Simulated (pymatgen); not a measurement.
# FeAs seen with X-rays and with neutrons

FeAs (space group P2₁/m, No. 11); a = 5.579 Å, b = 3.394 Å, c = 6.024 Å and β = 90.1° (computed by DFT). The two patterns below are simulations from the same structure, for Cu Kα radiation (1.5418 Å) and neutrons of 1.225 Å (without magnetic scattering). The axis d doesn’t depend on the wavelength, so lines of the same planes stand at the same place.

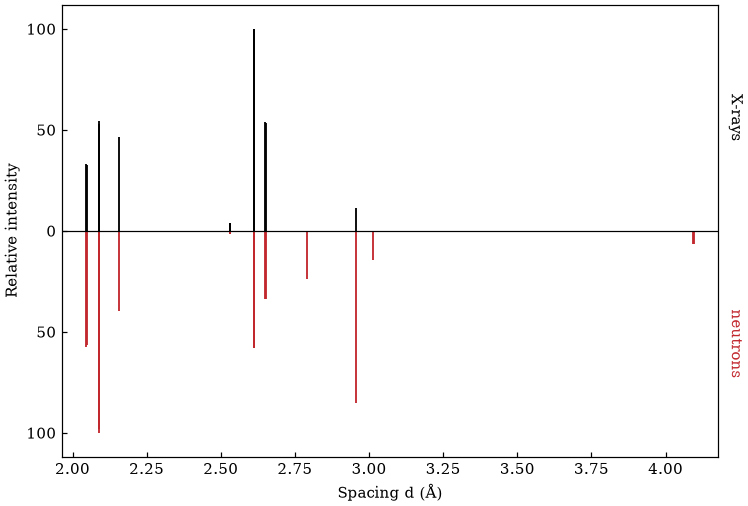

In the range that both cover, (111) (d = 2.612 Å) is the strongest line with X-rays and (112̄) (d = 2.090 Å) with neutrons. (011) goes from 11 % with X-rays to 85 % with neutrons. (111) goes from 100 % with X-rays to 58 % with neutrons. X-rays scatter from electrons, so As with 33 of them outweighs Fe with 26, and the atoms' scattering falls off towards small d. Neutrons scatter from nuclei, without such a fall-off, and with scattering lengths that have nothing to do with the number of electrons: 6.6 fm for As and 9.4 fm for Fe. The X-ray pattern was computed with the atoms at rest, the neutron pattern with B factors of 0.5 to 0.6 Å². Both patterns are scaled to their strongest line in the range shown; lines under about 1 % are missing. The run says nothing on whether this crystal structure is the stable one.

What the underlying runs cost (pymatgen, FeAs), all on 1 thread of AMD EPYC 7R43 (Zen 3), shared host:

| run | wall time |
| --- | --- |
| X-ray powder pattern | 4.7 s |
| neutron powder pattern | 4.8 s |
